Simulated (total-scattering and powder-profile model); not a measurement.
# Distances between atoms in SrFeO₃: the function G(r)

SrFeO₃ (space group Pm3̄m, No. 221); a = 3.829 Å (computed by DFT). The reduced pair distribution function G(r) below was computed from this structure for neutrons, with data up to Q = 40 Å⁻¹.

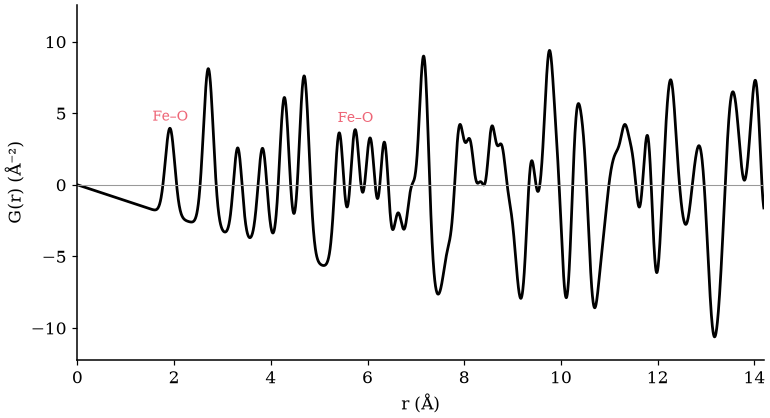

Fe–O pairs make the first peak, at 1.91 Å. In the structure Fe has six O neighbours at 1.91 Å. Next come O–O pairs at 2.71 Å and Sr–O pairs at 2.71 Å. Below the first distance there are no pairs, so G(r) falls along −4πρ₀r, here with ρ₀ = 0.089 atoms/Å³.

| pair | distance (Å) | neighbours per first atom |
| --- | --- | --- |
| Fe–O | 1.91 | 6 |
| O–O | 2.71 | 8 |
| Sr–O | 2.71 | 12 |
| Sr–Fe | 3.32 | 8 |
| Fe–Fe | 3.83 | 6 |
| O–O | 3.83 | 6 |
| Sr–Sr | 3.83 | 6 |
